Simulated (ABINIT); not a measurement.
# How the form of the self-energy moves the gap of BaS (Fm-3m)

How much does the gap of BaS (Fm-3m) depend on the approximation to the self-energy?

Calculated with ABINIT 10.8.3; PBE and many-body steps on it, plane waves.

## 1. The starting structure

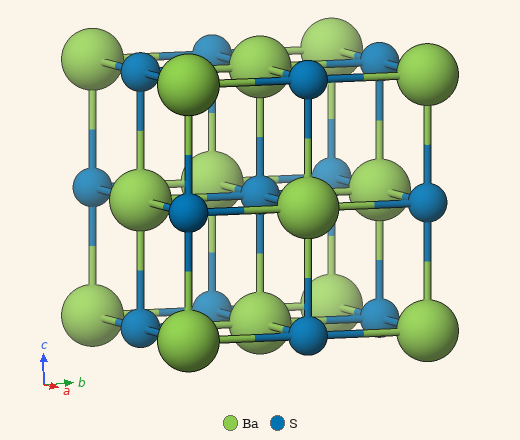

The cell as given, slightly off an axis (barium green, sulfur blue). This picture shows the conventional cell, with its axes. Some periodic images of atoms are drawn too.

Coordinates:

```cif
data_structure
_symmetry_space_group_name_H-M 'P 1'
_symmetry_Int_Tables_number 1
_cell_length_a 4.5166
_cell_length_b 4.5166
_cell_length_c 4.5166
_cell_angle_alpha 60.000
_cell_angle_beta 60.000
_cell_angle_gamma 60.000
_cell_volume 65.15
loop_
_atom_site_label
_atom_site_type_symbol
_atom_site_fract_x
_atom_site_fract_y
_atom_site_fract_z
_atom_site_occupancy
Ba1 Ba 0.00000 0.00000 0.00000 1
S2 S 0.50000 0.50000 0.50000 1
```

The cell and positions come from the Crystallography Open Database and are kept as given unless a step says otherwise. Spin-orbit coupling is left out unless a step names it.

## 2. Empty states on the mesh, 4×4×4 mesh, 566 bands

This step: ABINIT 10.8.3; DFT, PBE, plane waves, norm-conserving pseudopotentials.

The sums over transitions need many empty states on a uniform mesh; this step solves for them.

File run.abi:

```
acell 3*1.0 Angstrom
rprim 
  -0.000000000000 3.193750000000 3.193750000000
  3.193750000000 -0.000000000000 3.193750000000
  3.193750000000 3.193750000000 -0.000000000000
ntypat 2
znucl 56 16
natom 2
typat 1 2
xred 
  0.000000000000 0.000000000000 0.000000000000
  0.500000000000 0.500000000000 0.500000000000
pp_dirpath "pseudos"
pseudos "Ba.upf, S.upf"
ecut 20
ngkpt 4 4 4
nshiftk 1
shiftk 0 0 0
kptopt 1
chksymbreak 0
irdden 1
istwfk *1
nband 566
prtvol 0
optdriver 6
gwr_task "HDIAGO"
paral_kgb 0
occopt 1
indata_prefix "in"
outdata_prefix "out"
tmpdata_prefix "tmp"
```

On the command line:

```
$ OMP_NUM_THREADS=1 mpirun -n 4 abinit run.abi > log
```

The program printed:

```text
.Version 10.8.3 of ABINIT. v10.8.2 released Aug 2026.

 Symmetries : space group Fm -3 m (#225); Bravais cF (face-center cubic)
[... echo of the input left out ...]
== DATASET  1 ==================================================================
-   mpi_nproc: 4, omp_nthreads: 1 (-1 if OMP is not activated)

--- !DatasetInfo
iteration_state: {dtset: 1, }
dimensions: {natom: 2, nkpt: 8, mband: 566, nsppol: 1, nspinor: 1, nspden: 1, mpw: 1893, }
cutoff_energies: {ecut:  20.0, pawecutdg:  -1.0, }
[...]
Indirect band gap semiconductor
 Fundamental gap:     2.146 (eV)
   VBM:     3.680 (eV) at k: [ 0.0000E+00,  0.0000E+00,  0.0000E+00]
   CBM:     5.827 (eV) at k: [ 5.0000E-01,  5.0000E-01,  0.0000E+00]
 Direct gap:         2.272 (eV) at k: [ 5.0000E-01,  5.0000E-01,  0.0000E+00]

== END DATASET(S) ==============================================================
================================================================================

 -outvars: echo values of variables after computation  --------
           etotal      0.0000000000E+00
            nband         566
             nkpt           8
          spgroup         225
 [... the other variables as echoed above ...]

 Calculation completed.
```

Wall time 9.1 s (4 MPI ranks of Intel Xeon 6975P-C (Granite Rapids), shared host); peak memory 1.1 GiB.

Numbers from this step:

* gap: 2.146 eV
* k of the valence top: 0, 0, 0
* k of the conduction bottom: 0.5, 0.5, 0
* least direct gap: 2.272 eV
* k points computed: 8
* lowest point of the top converged band, above the valence top: 227.4828 eV

On this mesh the gap is 2.146 eV.

The density comes from a self-consistent run that is not shown.

## 3. Screening, 4×4×4 mesh, 558 bands, screening to 304.8 eV

The RPA dielectric matrix is built and inverted for each q.

This step: RPA screening on PBE, plane waves, norm-conserving pseudopotentials.

Edit run.abi of step 2 so:

```diff
@@ -20,10 +20,11 @@
 chksymbreak 0
-irdden 1
 istwfk *1
-nband 566
-prtvol 0
-optdriver 6
-gwr_task "HDIAGO"
-paral_kgb 0
 occopt 1
+irdwfk 1
+optdriver 3
+nband 558
+ecuteps 11.2
+inclvkb 2
+awtr 1
+symchi 1
 indata_prefix "in"
```

The program printed:

```text
.Version 10.8.3 of ABINIT. v10.8.2 released Aug 2026.

 Symmetries : space group Fm -3 m (#225); Bravais cF (face-center cubic)
[... echo of the input left out ...]
== DATASET  1 ==================================================================
-   mpi_nproc: 4, omp_nthreads: 1 (-1 if OMP is not activated)

--- !DatasetInfo
iteration_state: {dtset: 1, }
dimensions: {natom: 2, nkpt: 8, mband: 558, nsppol: 1, nspinor: 1, nspden: 1, mpw: 1893, }
cutoff_energies: {ecut:  20.0, pawecutdg:  -1.0, }
electrons: {nelect:   1.60000000E+01, charge:   0.00000000E+00, occopt:   1.00000000E+00, tsmear:   1.00000000E-02, }

 SCREENING: Calculation of the susceptibility and dielectric matrices

 Based on a program developped by R.W. Godby, V. Olevano, G. Onida, and L. Reining.
 Incorporated in ABINIT by V. Olevano, G.-M. Rignanese, and M. Torrent.
.Using double precision arithmetic ; gwpc =  8

[... cell and pseudopotentials left out ...]
--------------------------------------------------------------------------------

 ==== K-mesh for the wavefunctions ====
 Number of points in the irreducible wedge :     8
[... list of points left out ...]
 Together with 48 symmetry operations and time-reversal symmetry
 yields    64 points in the full Brillouin Zone.

 ==== Q-mesh for the screening function ====
 Number of points in the irreducible wedge :     8
[... list of points left out ...]
 Together with 48 symmetry operations and time-reversal symmetry
 yields    64 points in the full Brillouin Zone.

 setmesh: FFT mesh size selected  =    30x   30x   30
          total number of points  =        27000

 vcoul_init : cutoff-mode = AUXILIARY_FUNCTION
 q-points for optical limit:   1
     1)      0.000010    0.000020    0.000030

- screening: taking advantage of time-reversal symmetry
- Maximum band index for partially occupied states nbvw = 8
- Remaining bands to be divided among processors   nbcw = 550
- Number of bands treated by each node ~137

 Number of electrons calculated from density =   16.0000; Expected =   16.0000
 average of density, n =  0.036391
 r_s =    1.8720
 omega_plasma =   18.4014 [eV]

 calculating chi0 at frequencies [eV] :
  1    0.000000E+00    0.000000E+00
  2    0.000000E+00    1.840140E+01

--------------------------------------------------------------------------------
  q-point number  1        q = ( 0.000000, 0.000000, 0.000000) [r.l.u.]
--------------------------------------------------------------------------------
[... chi0 elements left out ...]
 For q-point:  0.000010 0.000020 0.000030
  dielectric constant =   4.7383
  dielectric constant without local fields =   5.5896

  Average fulfillment of the sum rule on Im[epsilon] for q-point    1 :     99.55  [%]
[... wings left out ...]
  q-point number  2        q = ( 0.250000, 0.000000, 0.000000) [r.l.u.]
--------------------------------------------------------------------------------
[... chi0 elements left out ...]
  Average fulfillment of the sum rule on Im[epsilon] for q-point    2 :    102.38  [%]

 [... 6 further q-points ...]
```

It took 3 min on 4 MPI ranks; peak memory 2.6 GiB.

This step gave:

| Property | Result |
| --- | --- |
| ε∞ with local fields, on this mesh, along the program's q direction | 4.738 |
| the same without local fields | 5.590 |
| plasma frequency | 18.40 eV |
| plane waves in the screening matrix | 749 |

Local fields lower ε∞ by 15 %.

## 4. G0W0, Godby-Needs plasmon pole

The self-energy is evaluated for the states that the input lists, and the levels follow from it, in one-shot runs by the linearised quasiparticle equation.

This step: G0W0 on PBE, plane waves, norm-conserving pseudopotentials.

Edit run.abi of step 3 so:

```diff
@@ -23,8 +23,17 @@
 irdwfk 1
-optdriver 3
+optdriver 4
 nband 558
+gwcalctyp 0
+ecutsigx 20
+symsigma 1
+nkptgw 2
+kptgw 
+  0.0000000000 0.0000000000 0.0000000000
+  0.5000000000 0.5000000000 0.0000000000
+bdgw 
+  6 12
+  7 10
 ecuteps 11.2
-inclvkb 2
-awtr 1
-symchi 1
+irdscr 1
+ppmodel 1
 indata_prefix "in"
```

The program printed:

```text
.Version 10.8.3 of ABINIT. v10.8.2 released Aug 2026.

 Symmetries : space group Fm -3 m (#225); Bravais cF (face-center cubic)
[... echo of the input left out ...]
== DATASET  1 ==================================================================
-   mpi_nproc: 4, omp_nthreads: 1 (-1 if OMP is not activated)

--- !DatasetInfo
iteration_state: {dtset: 1, }
dimensions: {natom: 2, nkpt: 8, mband: 558, nsppol: 1, nspinor: 1, nspden: 1, mpw: 1893, }
cutoff_energies: {ecut:  20.0, pawecutdg:  -1.0, }
electrons: {nelect:   1.60000000E+01, charge:   0.00000000E+00, occopt:   1.00000000E+00, tsmear:   1.00000000E-02, }

 SIGMA: Calculation of the GW corrections

 Based on a program developped by R.W. Godby, V. Olevano, G. Onida, and L. Reining.
 Incorporated in ABINIT by V. Olevano, G.-M. Rignanese, and M. Torrent.
.Using double precision arithmetic ; gwpc =  8

[... cell and pseudopotentials left out ...]
--------------------------------------------------------------------------------

 ==== K-mesh for the wavefunctions ====
 Number of points in the irreducible wedge :     8
[... list of points left out ...]
 Together with 48 symmetry operations and time-reversal symmetry
 yields    64 points in the full Brillouin Zone.

 ==== Q-mesh for screening function ====
 Number of points in the irreducible wedge :     8
[... list of points left out ...]
 Together with 48 symmetry operations and time-reversal symmetry
 yields    64 points in the full Brillouin Zone.

 vcoul_init : cutoff-mode = AUXILIARY_FUNCTION
 q-points for optical limit:   1
     1)      0.000010    0.000020    0.000030
 setmesh: FFT mesh size selected  =    36x   36x   36
          total number of points  =        46656

 Number of electrons calculated from density =   16.0000; Expected =   16.0000
 average of density, n =  0.036391
 r_s =    1.8720
 omega_plasma =   18.4014 [eV]

 === KS Band Gaps ===
  >>>> For spin  1
   Minimum direct gap =   2.2723 [eV], located at k-point      :   0.5000  0.5000  0.0000
   Fundamental gap    =   2.1462 [eV], Top of valence bands at :   0.0000  0.0000  0.0000
                                       Bottom of conduction at :   0.5000  0.5000  0.0000
 SIGMA fundamental parameters:
 PLASMON POLE MODEL  1
 number of plane-waves for SigmaX                 1893
 number of plane-waves for SigmaC and W            749
 number of plane-waves for wavefunctions          1893
 number of bands                                   558
 number of independent spin polarizations            1
 number of spinorial components                      1
 number of k-points in IBZ                           8
 number of q-points in IBZ                           8
 number of symmetry operations                      48
 number of k-points in BZ                           64
 number of q-points in BZ                           64
 number of frequencies for dSigma/dE                 9
 frequency step for dSigma/dE [eV]                0.25
 number of omega for Sigma on real axis              0
 max omega for Sigma on real axis  [eV]           0.00
 zcut for avoiding poles [eV]                     0.10

 EPSILON^-1 parameters (SCR file):
 dimension of the eps^-1 matrix on file            749
 dimension of the eps^-1 matrix used               749
 number of plane-waves for wavefunctions          1893
 number of bands                                   558
 number of q-points in IBZ                           8
 number of frequencies                               2
 number of real frequencies                          1
 number of imag frequencies                          1

 matrix elements of self-energy operator (all in [eV])

 Perturbative Calculation

--- !SelfEnergy_ee
iteration_state: {dtset: 1, }
kpoint     : [   0.000,    0.000,    0.000, ]
spin       : 1
KS_gap     :    3.626
QP_gap     :    4.986
Delta_QP_KS:    1.360
data: !SigmaeeData |
     Band     E0 <VxcDFT>   SigX SigC(E0)      Z dSigC/dE  Sig(E)    E-E0       E
        6   3.680 -12.602 -15.738   1.518   0.767  -0.304 -13.843  -1.241   2.439
        7   3.680 -12.602 -15.738   1.518   0.767  -0.304 -13.843  -1.241   2.439
        8   3.680 -12.602 -15.738   1.518   0.767  -0.304 -13.843  -1.241   2.439
        9   7.306  -7.958  -3.979  -3.834   0.820  -0.219  -7.839   0.119   7.425
       10   7.586  -8.923  -4.509  -3.904   0.819  -0.220  -8.505   0.417   8.004
       11   7.586  -8.923  -4.509  -3.904   0.819  -0.220  -8.505   0.417   8.004
       12   7.586  -8.923  -4.509  -3.904   0.819  -0.220  -8.505   0.417   8.004

--- !SelfEnergy_ee
iteration_state: {dtset: 1, }
kpoint     : [   0.500,    0.500,    0.000, ]
spin       : 1
KS_gap     :    2.272
QP_gap     :    3.751
Delta_QP_KS:    1.478
data: !SigmaeeData |
     Band     E0 <VxcDFT>   SigX SigC(E0)      Z dSigC/dE  Sig(E)    E-E0       E
        7   3.554 -12.533 -15.726   1.560   0.766  -0.305 -13.784  -1.251   2.303
        8   3.554 -12.533 -15.726   1.560   0.766  -0.305 -13.784  -1.251   2.303
        9   5.827  -7.957  -4.168  -3.513   0.824  -0.214  -7.730   0.227   6.054
       10   9.648 -10.954  -6.025  -4.136   0.816  -0.225 -10.307   0.647  10.295

== END DATASET(S) ==============================================================
================================================================================

 -outvars: echo values of variables after computation  --------
           etotal      0.0000000000E+00
            nband         558
             nkpt           8
          spgroup         225
 [... the other variables as echoed above ...]

 Calculation completed.
```

Wall time 9.1 min (4 MPI ranks); peak memory 3.5 GiB; 36 min of CPU time.

Numbers from this step:

| Item | Value |
| --- | --- |
| G0W0 gap on the points computed | 3.615 eV |
| starting gap on the mesh | 2.146 eV |
| k of the valence top | 0, 0, 0 |
| k of the conduction bottom | 0.5, 0.5, 0 |
| Z at the valence top | 0.767 |
| Z at the conduction bottom | 0.824 |
| least direct G0W0 gap on the computed points | 3.751 eV |

The gap on the mesh goes from 2.15 eV to 3.62 eV, a correction of +1.47 eV.

## 5. G0W0, Hybertsen-Louie plasmon pole

Edit run.abi of step 4 so:

```diff
@@ -37,3 +37,3 @@
 irdscr 1
-ppmodel 1
+ppmodel 2
 indata_prefix "in"
```

The program printed:

```text
.Version 10.8.3 of ABINIT. v10.8.2 released Aug 2026.

 Symmetries : space group Fm -3 m (#225); Bravais cF (face-center cubic)
[... echo of the input left out ...]
== DATASET  1 ==================================================================
-   mpi_nproc: 4, omp_nthreads: 1 (-1 if OMP is not activated)

--- !DatasetInfo
iteration_state: {dtset: 1, }
dimensions: {natom: 2, nkpt: 8, mband: 558, nsppol: 1, nspinor: 1, nspden: 1, mpw: 1893, }
cutoff_energies: {ecut:  20.0, pawecutdg:  -1.0, }
electrons: {nelect:   1.60000000E+01, charge:   0.00000000E+00, occopt:   1.00000000E+00, tsmear:   1.00000000E-02, }

 SIGMA: Calculation of the GW corrections

 Based on a program developped by R.W. Godby, V. Olevano, G. Onida, and L. Reining.
 Incorporated in ABINIT by V. Olevano, G.-M. Rignanese, and M. Torrent.
.Using double precision arithmetic ; gwpc =  8

[... cell and pseudopotentials left out ...]
--------------------------------------------------------------------------------

 ==== K-mesh for the wavefunctions ====
 Number of points in the irreducible wedge :     8
[... list of points left out ...]
 Together with 48 symmetry operations and time-reversal symmetry
 yields    64 points in the full Brillouin Zone.

 ==== Q-mesh for screening function ====
 Number of points in the irreducible wedge :     8
[... list of points left out ...]
 Together with 48 symmetry operations and time-reversal symmetry
 yields    64 points in the full Brillouin Zone.

 vcoul_init : cutoff-mode = AUXILIARY_FUNCTION
 q-points for optical limit:   1
     1)      0.000010    0.000020    0.000030
 setmesh: FFT mesh size selected  =    36x   36x   36
          total number of points  =        46656

 Number of electrons calculated from density =   16.0000; Expected =   16.0000
[...]
number of omega for Sigma on real axis              0
 max omega for Sigma on real axis  [eV]           0.00
 zcut for avoiding poles [eV]                     0.10

 EPSILON^-1 parameters (SCR file):
 dimension of the eps^-1 matrix on file            749
 dimension of the eps^-1 matrix used               749
 number of plane-waves for wavefunctions          1893
 number of bands                                   558
 number of q-points in IBZ                           8
 number of frequencies                               2
 number of real frequencies                          1
 number of imag frequencies                          1

 matrix elements of self-energy operator (all in [eV])

 Perturbative Calculation

--- !SelfEnergy_ee
iteration_state: {dtset: 1, }
kpoint     : [   0.000,    0.000,    0.000, ]
spin       : 1
KS_gap     :    3.626
QP_gap     :    5.135
Delta_QP_KS:    1.509
data: !SigmaeeData |
     Band     E0 <VxcDFT>   SigX SigC(E0)      Z dSigC/dE  Sig(E)    E-E0       E
        6   3.680 -12.602 -15.738   1.137   0.810  -0.235 -14.221  -1.619   2.062
        7   3.680 -12.602 -15.738   1.137   0.810  -0.235 -14.221  -1.619   2.062
        8   3.680 -12.602 -15.738   1.137   0.810  -0.235 -14.221  -1.619   2.062
[...]
--- !SelfEnergy_ee
iteration_state: {dtset: 1, }
kpoint     : [   0.500,    0.500,    0.000, ]
spin       : 1
KS_gap     :    2.272
QP_gap     :    3.870
Delta_QP_KS:    1.597
data: !SigmaeeData |
     Band     E0 <VxcDFT>   SigX SigC(E0)      Z dSigC/dE  Sig(E)    E-E0       E
[...]
9   5.827  -7.957  -4.168  -3.827   0.847  -0.181  -7.989  -0.032   5.795
       10   9.648 -10.954  -6.025  -4.498   0.836  -0.196 -10.594   0.360  10.008

== END DATASET(S) ==============================================================
================================================================================

 -outvars: echo values of variables after computation  --------
           etotal      0.0000000000E+00
            nband         558
             nkpt           8
          spgroup         225
 [... the other variables as echoed above ...]

 Calculation completed.
```

Elapsed: 8.3 min, on 4 MPI ranks; peak memory 3.3 GiB.

This step gave:

```yaml
g0w0_gap_on_the_points_computed: 3.733 eV
starting_gap_on_the_mesh: 2.146 eV
k_of_the_valence_top: 0, 0, 0
k_of_the_conduction_bottom: 0.5, 0.5, 0
z_at_the_valence_top: 0.81
z_at_the_conduction_bottom: 0.847
least_direct_g0w0_gap_on_the_computed_points: 3.87 eV
```

Against G0W0 in ABINIT (4×4×4 mesh, 558 bands, screening to 304.8 eV, Godby-Needs plasmon pole), the gap moves by +0.118 eV.

## 6. G0W0, von der Linden-Horsch plasmon pole

Edit run.abi of step 5 so:

```diff
@@ -37,3 +37,3 @@
 irdscr 1
-ppmodel 2
+ppmodel 3
 indata_prefix "in"
```

The program printed:

```text
.Version 10.8.3 of ABINIT. v10.8.2 released Aug 2026.

 Symmetries : space group Fm -3 m (#225); Bravais cF (face-center cubic)
[... echo of the input left out ...]
== DATASET  1 ==================================================================
-   mpi_nproc: 4, omp_nthreads: 1 (-1 if OMP is not activated)

--- !DatasetInfo
iteration_state: {dtset: 1, }
dimensions: {natom: 2, nkpt: 8, mband: 558, nsppol: 1, nspinor: 1, nspden: 1, mpw: 1893, }
cutoff_energies: {ecut:  20.0, pawecutdg:  -1.0, }
[...]
Band     E0 <VxcDFT>   SigX SigC(E0)      Z dSigC/dE  Sig(E)    E-E0       E
[...]
9   5.827  -7.957  -4.168  -3.957   0.863  -0.158  -8.103  -0.145   5.681
       10   9.648 -10.954  -6.025  -4.538   0.851  -0.175 -10.621   0.333   9.981

== END DATASET(S) ==============================================================
================================================================================

 -outvars: echo values of variables after computation  --------
           etotal      0.0000000000E+00
            nband         558
             nkpt           8
          spgroup         225
 [... the other variables as echoed above ...]

 Calculation completed.
```

The job ended after 1.9 min (4 MPI ranks; peak memory 3 GiB; 7.4 min of CPU time).

Numbers from this step:

- G0W0 gap on the points computed: 3.664 eV
- starting gap on the mesh: 2.146 eV
- k of the valence top: 0, 0, 0
- k of the conduction bottom: 0.5, 0.5, 0
- least direct G0W0 gap on the computed points: 3.81 eV

Against G0W0 in ABINIT (4×4×4 mesh, 558 bands, screening to 304.8 eV, Godby-Needs plasmon pole), the gap moves by +0.049 eV.

(Continued in part 2 of 2.)

[Paths, hosts, dates, memory and timing lines, banners, echoed tables and standing remarks are left out of the program output.]

[Logs are printed without paths, hosts, clocks, repeated set-up lines and the standing remarks that a program may print on its own settings, such as how far it seeks lower states.]

[Runs of the session that timed out or met a known fault of the program may be left out.]

[Hosts, paths, dates, database ids (printed as entryN), source tags and the programs' standing remarks are cut or masked in the printed files.]

[G0W0 gaps are taken among the corrected bands and points alone; a level outside them can change the order at an edge.]

[Where the unnamed code stands beside ABINIT at settings called matched, ABINIT's density can come from a denser mesh and the files from another edition; pairs whose starting gaps differed by over 0.03 eV were left out, so agreement reads better than it is.]
